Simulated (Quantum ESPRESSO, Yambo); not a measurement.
A series of runs on Si3N4 (Fd-3m).

The structure is cubic, space group Fd-3m (No. 227). The conventional cell has a = 7.787 Å, b = 7.787 Å, c = 7.787 Å, α = 90.00°, β = 90.00°, γ = 90.00°. Nearest to Si lie 6 N at 1.89 Å. Nearest to Si lie 4 N at 1.79 Å. Nearest to N lie 4 Si at 1.79 to 1.89 Å. Farther neighbours and most contacts between anions are not listed.

```xyz
14
Lattice="0.0000 3.8937 3.8937 3.8937 0.0000 3.8937 3.8937 3.8937 0.0000" Properties=species:S:1:pos:R:3 pbc="T T T"
Si    2.9203    2.9203    0.9734
Si    2.9203    0.9734    2.9203
Si    0.9734    2.9203    2.9203
Si    0.9734    0.9734    0.9734
Si    5.8406    5.8406    5.8406
Si    3.8937    3.8937    3.8937
N     2.8624    2.8624    2.8624
N     6.8719    4.8092    4.8092
N     4.8092    4.8092    6.8719
N     4.8092    6.8719    4.8092
N     4.9251    4.9251    2.8624
N     4.9251    2.8624    4.9251
N     6.8719    6.8719    6.8719
N     2.8624    4.9251    4.9251
```

The cell and positions are those that the Materials Project relaxed with its own functionals (PBE, PBE+U or r2SCAN), kept fixed. This is not the form that Si3N4 usually takes at ambient conditions.

G0W0 on PBE (4×4×4 mesh, Godby-Needs plasmon pole) with the bands raised and the other setting held. Program: Yambo 5.3.0.

| run | 1000 / bands | G0W0 gap (eV) |
| --- | --- | --- |
| 524 bands, screening to 122.5 eV | 1.908 | 4.449 |
| 384 bands, screening to 122.5 eV | 2.604 | 4.422 |
| 260 bands, screening to 122.5 eV | 3.846 | 4.389 |
| 93 bands, screening to 122.5 eV | 10.75 | 4.406 |
| 60 bands, screening to 122.5 eV | 16.67 | 4.763 |

Question: Fit the values against 1000 / bands by a straight line and predict the withheld run, 156 bands, screening to 122.5 eV (1000 / bands = 6.41). How good is the prediction?

Least squares: the means are x = 7.156 and y = 4.486 eV; Σ(x − x̄)(y − ȳ) = 3.154 and Σ(x − x̄)² = 162.6, so the slope is 0.0194.

G0W0: 4.347 +0.01940 x eV, with an r.m.s. residual of 0.086 eV. It predicts 4.471 eV; the run gave 4.354 eV, a miss of −0.117 eV, 29 % of the range of the series. The form is too simple for this series: the cheapest rung is not yet where the law holds.

With all rows in place the slope between neighbours lies between -0.0393 and +0.06029, so the series is no line and its intercept is not to be trusted.

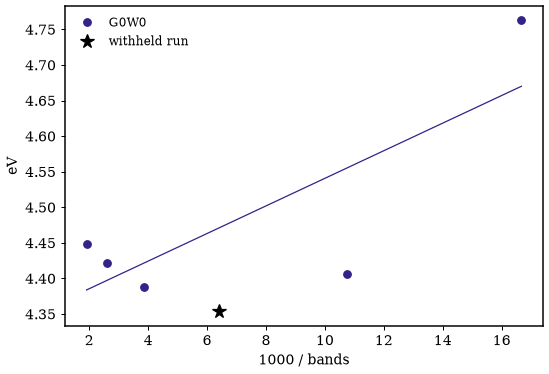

The fit and the withheld run.

Bands and cutoff are coupled, so one setting never gives the basis limit.

Limits: not at the basis limit.

Wall times in the study that this comes from, which may hold more runs than are used here (PBE, Si3N4, 14 atoms, k-mesh 4×4×4, cutoff 72 Ry), on shared hosts:

| program | run | bands | hardware | wall time |
| --- | --- | --- | --- | --- |
| Quantum ESPRESSO's pw.x | SCF | – | 8 MPI ranks of Arm Neoverse V2 | 11 s |
| Quantum ESPRESSO's pw.x | states at fixed density | 524 | 8 MPI ranks of Arm Neoverse V2 | 94 s |

Each time is that of one step. Some steps read the files of earlier runs, which need not all be listed here.

[Paths, hosts, dates, memory and timing lines, banners, echoed tables and standing remarks are left out of the program output.]

[Logs are printed without paths, hosts, clocks, repeated set-up lines and the standing remarks that a program may print on its own settings, such as how far it seeks lower states.]

[Runs of the session that timed out or met a known fault of the program may be left out.]

[Hosts, paths, dates, database ids (printed as entryN), source tags and the programs' standing remarks are cut or masked in the printed files.]

[This study's Quantum ESPRESSO runs used version 7.5.]
